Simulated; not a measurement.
# Cd interstitial in Na₂CdCl₄: how the atoms around it move

A Cd interstitial in Na₂CdCl₄, a crystal with space group Pbam: charge state +2, in a supercell of 43 atoms. The atoms were relaxed with PBEsol.

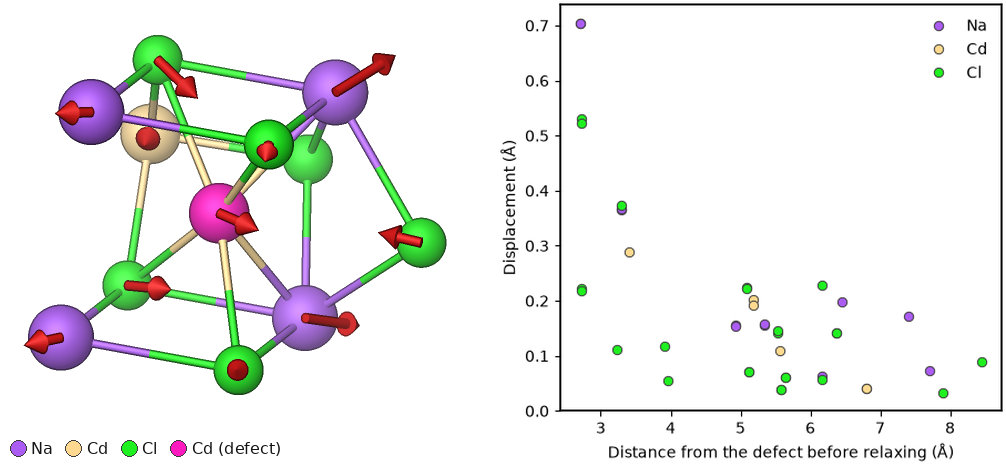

Left: the surroundings of the defect before relaxing, with arrows 2 times as long as the displacements. Right: how far each other atom moves.

The nearest neighbours of the Cd atom are two Na and four Cl. Some of them move toward it and others away: Na from 2.70 Å to 3.25–3.26 Å; Cl from 2.72 Å to 2.56–2.57 Å. One Cl from farther out comes as near as that, 2.61 Å away. Cd itself leaves the site's centre by 0.43 Å. The largest displacement of another atom is 0.70 Å; beyond 3.5 Å, half the shortest distance between a defect and its periodic image, no atom moves by more than 0.23 Å.

Cost of the run (relaxation of atoms, PBEsol, Na12Cd7Cl24, 43 atoms, charge +2, k-mesh 1×1×1, cutoff 420 eV): 98 s of wall time on 4 threads of Arm Neoverse V2, shared host.
